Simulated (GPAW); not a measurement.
## ZnSe (Stilleite): optical spectrum from first principles

Aim: the dielectric function of ZnSe (Stilleite), and the optical constants that follow from it.

Program: GPAW 26.7.0. Level of theory: DFT, PBE, plane-wave PAW (GPAW data sets), scalar-relativistic, RPA, optical limit. Results are calculated unless marked as measured.

### Step 1. Starting point

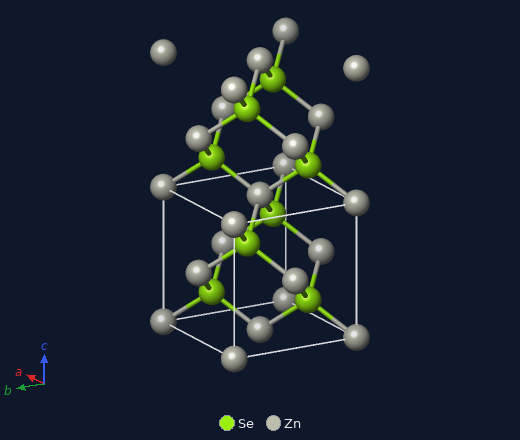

The starting structure, seen from a free direction (selenium green, zinc light grey). 1×1×2 cells are drawn. This picture shows the conventional cell, with its axes. Bonds to atoms that aren't drawn are left out. Some periodic images of atoms are drawn too.

### Step 2. Ground state

First the ground state: is it a metal or has it a gap?

This step: DFT, PBE, plane-wave PAW (GPAW data sets), scalar-relativistic, ground state (GPAW 26.7.0).

gs.py

```python
from ase import Atoms
from ase.dft.bandgap import bandgap
from gpaw import GPAW, PW, FermiDirac

atoms = Atoms(['Se', 'Zn'],
              cell=[[0.000000000000, 2.833800000000, 2.833800000000],
                    [2.833800000000, 0.000000000000, 2.833800000000],
                    [2.833800000000, 2.833800000000, 0.000000000000]],
              scaled_positions=[[0.750000000000, 0.750000000000, 0.750000000000],
                                [0.000000000000, 0.000000000000, 0.000000000000]],
              pbc=[True, True, True])
atoms.calc = GPAW(mode=PW(500), xc='PBE', kpts={'size': (7, 7, 7), 'gamma': True},
                  occupations=FermiDirac(0.05), maxiter=150, txt='gs.txt')
print('energy (eV)', atoms.get_potential_energy())
print('Fermi level (eV)', atoms.calc.get_fermi_level())
print('valence electrons', atoms.calc.get_number_of_electrons())
print('gap (eV)', bandgap(atoms.calc, output=None)[0])
print('direct gap (eV)', bandgap(atoms.calc, direct=True, output=None)[0])
atoms.calc.write('gs.gpw')
```

Launch:

```bash
> OMP_NUM_THREADS=1 python gs.py
```

Numbers of over 12 decimals in the logs are rounded to 6 here.

The program printed:

```text
__  _  _
 | _ |_)|_||  |
 |__||  | ||/\| - 26.7.0

Versions:
  Python: 3.12.14
  ASE:    3.29.0
  Numpy:  2.5.5
  Scipy:  1.18.1
  Libxc:  7.0.0

Input parameters:
  mode=PW(ecut=500.0),
  kpts=MonkhorstPack(size=(7, 7, 7), gamma=True),
  maxiter=150,
  occupations=Occupations(name='fermi-dirac', width=0.05, fixmagmom=False),
  xc=XC(name='PBE')

Diagonalizing LCAO Hamiltonian
Converting LCAO to pw mode

                    Se

       Zn

Atoms  # Å, Bohr magnetons
|   | symbol |        x |        y |        z |    initial magnetic moments |
| 0 |     Se | 4.250700 | 4.250700 | 4.250700 | ( 0.0000,  0.0000,  0.0000) |
| 1 |     Zn | 0.000000 | 0.000000 | 0.000000 | ( 0.0000,  0.0000,  0.0000) |

Unit cell  # Å
| periodic |        x |        y |        z |  lengths |    angles |
|      yes | 0.000000 | 2.833800 | 2.833800 | 4.007598 | 60.000000 |
|      yes | 2.833800 | 0.000000 | 2.833800 | 4.007598 | 60.000000 |
|      yes | 2.833800 | 2.833800 | 0.000000 | 4.007598 | 60.000000 |

Number of symmetries: 24
Symmetry operations  # r_c * U_cc + t_c -> r_c
|    | kind |            matrix            |
|  0 |  E   |  1, 0, 0,  0, 1, 0,  0, 0, 1 |
|  1 |  σ   |  1, 0, 0,  0, 0, 1,  0, 1, 0 |
|  2 |  σ   |  1, 0,-1,  0, 1,-1,  0, 0,-1 |
|  3 |  C3  |  1, 0,-1,  0, 0,-1,  0, 1,-1 |
|  4 |  C3  |  1,-1, 0,  0,-1, 1,  0,-1, 0 |
|  5 |  σ   |  1,-1, 0,  0,-1, 0,  0,-1, 1 |
|  6 |  σ   |  0, 1, 0,  1, 0, 0,  0, 0, 1 |
|  7 |  C3  |  0, 1, 0,  0, 0, 1,  1, 0, 0 |
|  8 |  C2  |  0, 1,-1,  1, 0,-1,  0, 0,-1 |
|  9 |  S4  |  0, 1,-1,  0, 0,-1,  1, 0,-1 |
| 10 |  C3  |  0, 0, 1,  1, 0, 0,  0, 1, 0 |
| 11 |  σ   |  0, 0, 1,  0, 1, 0,  1, 0, 0 |
| 12 |  S4  |  0, 0,-1,  1, 0,-1,  0, 1,-1 |
| 13 |  C3  |  0, 0,-1,  0, 1,-1,  1, 0,-1 |
| 14 |  S4  |  0,-1, 1,  1,-1, 0,  0,-1, 0 |
| 15 |  C2  |  0,-1, 1,  0,-1, 0,  1,-1, 0 |
| 16 |  C3  |  0,-1, 0,  1,-1, 0,  0,-1, 1 |
| 17 |  S4  |  0,-1, 0,  0,-1, 1,  1,-1, 0 |
| 18 |  S4  | -1, 1, 0, -1, 0, 1, -1, 0, 0 |
| 19 |  C3  | -1, 1, 0, -1, 0, 0, -1, 0, 1 |
| 20 |  C3  | -1, 0, 1, -1, 1, 0, -1, 0, 0 |
| 21 |  S4  | -1, 0, 1, -1, 0, 0, -1, 1, 0 |
| 22 |  σ   | -1, 0, 0, -1, 1, 0, -1, 0, 1 |
| 23 |  C2  | -1, 0, 0, -1, 0, 1, -1, 1, 0 |

BZ-sampling:
  Number of BZ points: 343
  Number of IBZ points: 20

  Monkhorst-Pack size: [7, 7, 7]
  Monkhorst-Pack shift: [0, 0, 0]

K-points  # in reciprocal-cell coordinates
|     |                                coordinates |     weight |
|   0 | (  0.00000000,   0.00000000,   0.00000000) | 0.00291545 |
|   1 | (  0.14285714,   0.14285714,   0.00000000) | 0.01749271 |
|   2 | (  0.14285714,   0.14285714,   0.14285714) | 0.02332362 |
|   3 | (  0.28571429,   0.14285714,   0.14285714) | 0.03498542 |
|   4 | (  0.28571429,   0.28571429,   0.00000000) | 0.01749271 |
|   5 | (  0.28571429,   0.28571429,   0.14285714) | 0.06997085 |
|   6 | (  0.28571429,   0.28571429,   0.28571429) | 0.02332362 |
|   7 | (  0.42857143,  -0.28571429,  -0.28571429) | 0.03498542 |
|   8 | (  0.42857143,   0.28571429,  -0.42857143) | 0.13994169 |
|   9 | (  0.42857143,   0.28571429,  -0.28571429) | 0.06997085 |
| ... |                                            |            |
|  19 | (  0.42857143,   0.42857143,   0.42857143) | 0.02332362 |

Plane wave coefficients: 1173
Cutoff: 500.0 eV

Spin-components: 1 (collinear spins)
Bands:           13
Projectors:      11
Spin-degeneracy: 2
Datatype:        complex128

Parallelization:
  kpt:    1
  domain: 1
  band:   1

Density:
  Valence electrons: 18.0
  Components: 1
  Grid points: [21 21 21]
  Charge: 0.0  # |e|

Potential:
  Grid points: [21 21 21]

species:
  Se:
    name:    Selenium
    id:
    Z:       34.0
    valence: 6
    core:    28
    charge:  0.0  # [|e|]
    compensation charges:
      type: gauss
      rc: 0.27  # [Å]
      lmax: 2
    cutoffs:
      filter: 1.77  # [Å]
      core: 2.67  # [Å]
    projectors
    | kind |    occ | energy [eV] | rcut [Å] |
    |   4s |  2.000 |     -17.277 |    0.847 |
    |   4p |  4.000 |      -6.512 |    1.005 |
    |    s |        |       9.935 |    0.847 |
    |    p |        |      20.699 |    1.005 |
    |    d |        |       0.000 |    0.847 |

    Using partial waves for Se as LCAO basis

  Zn:
    name:    Zinc
    id:
    Z:       30.0
    valence: 12
    core:    18
    charge:  0.0  # [|e|]
    compensation charges:
      type: gauss
      rc: 0.37  # [Å]
      lmax: 2
    cutoffs:
      filter: 2.14  # [Å]
      core: 2.28  # [Å]
    projectors
    | kind |    occ | energy [eV] | rcut [Å] |
    |   4s |  2.000 |      -5.977 |    1.286 |
    |   4p |  0.000 |      -1.117 |    1.270 |
    |   3d | 10.000 |     -10.142 |    1.180 |
    |    s |        |      21.234 |    1.286 |
    |    p |        |      26.095 |    1.270 |
    |    d |        |      17.070 |    1.180 |

    Using partial waves for Zn as LCAO basis

Reference energy: -114964.858784  # eV

eigensolver:
  PPCG
  Converge bands: occupied
  niter=2

density mixing:
  MSR1-Mixer
  Pratt-step length: 0.05
  Maximum mixing coefficient: 0.75
  Old densities: 10
  SVD Regularization: 0.005
  Good broyden scale: 1.0
  Trust region scale: 1.0
  Backstep threshold: 4.0
  History deletion threshold: 6.0
  Fourier metric: weight=20.0, sigma=0.015

occupation numbers:
  Fermi-Dirac:
    width: 0.0500  # eV

poisson solver:
  ecut: 4000.0  # eV

xc functional:
  name: PBE with 2 nearest neighbor stencil

convergence criteria:
- Maximum [total energy] change in last 3 cyles: 0.0005 eV / valence electron
- Maximum integral of absolute [dens]ity change: 0.0001 electrons / valence electron
- Maximum integral of absolute [eigenst]ate change: 4e-08 eV^2 / valence electron
maximum number of iterations: 150

SCF iterations
|iter     |      energy | eigst |  dens |
|iter:   1||   -6.327298 | +0.30 |       |
|iter:   2||   -6.276171 | -1.23 | -1.24 |
|iter:   3||   -6.095167 | -1.39 | -1.28 |
|iter:   4||   -6.093520 | -2.25 | -1.81 |
|iter:   5||   -6.094530c| -3.39 | -2.27 |
|iter:   6||   -6.094515c| -3.80 | -2.73 |
|iter:   7||   -6.094542c| -4.44 | -3.42 |
|iter:   8||   -6.094547c| -5.73 | -3.83 |
|iter:   9||   -6.094547c| -7.46c| -4.93c|

Converged in 9 steps
SCF loop duration: 6.480 s (0.720 s/step)
Energy contributions relative to reference atoms: (reference = -114964.858784)

Energy contributions:
  Kinetic:          13.079887
  Coulomb:         -11.115016
  Zero:             -0.049956
  External:          0.000000
  Xc:               -8.009463
  Entropy:          -0.000000
  Spinorbit:         0.000000
  ----------------------------
  Free energy:      -6.094547
  Extrapolated:     -6.094547

dipole moment: (-7.077853, -7.077853, -7.077853)  # |e|*Ang

Fermi level: 4.552
Eigenvalues  # (at kpt = [0.000, 0.000, 0.000])
| band index |      eig [eV] | occ [0-2] |
|          0 |        -9.373 |     2.000 |
|          1 |        -2.643 |     2.000 |
|          2 |        -2.643 |     2.000 |
|          3 |        -2.643 |     2.000 |
|          4 |        -2.278 |     2.000 |
|          5 |        -2.278 |     2.000 |
|          6 |         3.873 |     2.000 |
|          7 |         3.873 |     2.000 |
|          8 |         3.873 |     2.000 |
|          9 |         5.171 |     0.000 |
|         10 |         9.684 |     0.000 |
|         11 |         9.684 |     0.000 |
|         12 |         9.684 |     0.000 |

Gap: 1.298 eV
Transition (v -> c):
  (s=0, k=0, n=8, [0.00, 0.00, 0.00]) -> (s=0, k=0, n=9, [0.00, 0.00, 0.00])
No difference between direct/indirect transitions

--- standard output ---
energy (eV) -6.094547
Fermi level (eV) 4.552242
valence electrons 18.0
gap (eV) 1.297981
direct gap (eV) 1.297981
```

The job ended after 7.9 s (1 thread of Arm Neoverse V1, shared host; peak memory 0.14 GiB).

This step gave:

```
energy                 : -6.095 eV
Fermi energy           : 4.552 eV
gap on the k-mesh      : 1.298 eV
direct gap on the mesh : 1.298 eV
electrons              : 18
```

There is a gap, 1.30 eV on this mesh (points off the mesh can give less), so no carriers' term is needed.

### Step 3. Bands for the response

The response needs many more empty bands than the density does.

This step: DFT, PBE, plane-wave PAW (GPAW data sets), scalar-relativistic, bands at fixed density (GPAW 26.7.0).

nscf.py

```python
from ase.dft.bandgap import bandgap
from gpaw import GPAW, FermiDirac

calc = GPAW('gs.gpw').fixed_density(kpts={'size': (11, 11, 11), 'gamma': True}, nbands=38, convergence={'bands': 32},
                                    occupations=FermiDirac(0.001), txt='nscf.txt')
print('gap (eV)', bandgap(calc, output=None)[0])
print('direct gap (eV)', bandgap(calc, direct=True, output=None)[0])
print('top band over the Fermi level (eV)', min(calc.get_eigenvalues(kpt=k)[31] for k in range(len(calc.get_ibz_k_points()))) - calc.get_fermi_level())
calc.write('full.gpw', mode='all')
```

Launch:

```bash
> OMP_NUM_THREADS=1 python nscf.py
```

The program printed:

```text
Diagonalizing LCAO Hamiltonian
Converting LCAO to pw mode
convergence criteria:
- Maximum integral of absolute [eigenst]ate change: 4e-08 eV^2 / valence electron
maximum number of iterations: 150

SCF iterations
|iter     |      energy | eigst |  dens |
|iter:   1||             | +3.42 |       |
|iter:   2||             | +2.25 |       |
|iter:   3||             | +0.71 |       |
|iter:   4||             | -0.05 |       |
|iter:   5||             | -0.35 |       |
|iter:   6||             | -0.93 |       |
|iter:   7||             | -1.52 |       |
|iter:   8||             | -1.94 |       |
|iter:   9||             | -2.55 |       |
|iter:  10||             | -3.10 |       |
|iter:  11||             | -3.67 |       |
|iter:  12||             | -4.18 |       |
|iter:  13||             | -4.66 |       |
|iter:  14||             | -5.08 |       |
|iter:  15||             | -5.12 |       |
|iter:  16||             | -4.91 |       |
|iter:  17||             | -4.92 |       |
|iter:  18||             | -5.19 |       |
|iter:  19||             | -5.71 |       |
|iter:  20||             | -6.14 |       |
|iter:  21||             | -6.69 |       |
|iter:  22||             | -7.09 |       |
|iter:  23||             | -7.69c|       |
SCF steps: 23
  __  _  _
 | _ |_)|_||  |
 |__||  | ||/\| - 26.7.0

Versions:
  Python: 3.12.14
  ASE:    3.29.0
  Numpy:  2.5.5
  Scipy:  1.18.1
  Libxc:  7.0.0

Input parameters:
  mode=PW(ecut=500.0),
  convergence={'bands': 32},
  gpts=array([21, 21, 21]),
  kpts=MonkhorstPack(size=(11, 11, 11), gamma=True),
  maxiter=150,
  nbands=38,
  occupations=Occupations(name='fermi-dirac', width=0.001, fixmagmom=False),
  parallel={},
  xc=XC(name='PBE')

--- standard output ---
gap (eV) 1.297981
direct gap (eV) 1.297981
top band over the Fermi level (eV) 29.250074
```

Run time: 96 s. Hardware: 1 thread; peak memory 0.19 GiB.

[end of part 1 of 2]

[Machine, clock and banner lines and Python warnings are left out of the logs.]

[Logs are printed without paths, hosts, clocks, repeated set-up lines and the standing remarks that a program may print on its own settings, such as how far it seeks lower states.]

[Hosts, paths, dates, database ids (printed as entryN), source tags and the programs' standing remarks are cut or masked in the printed files.]
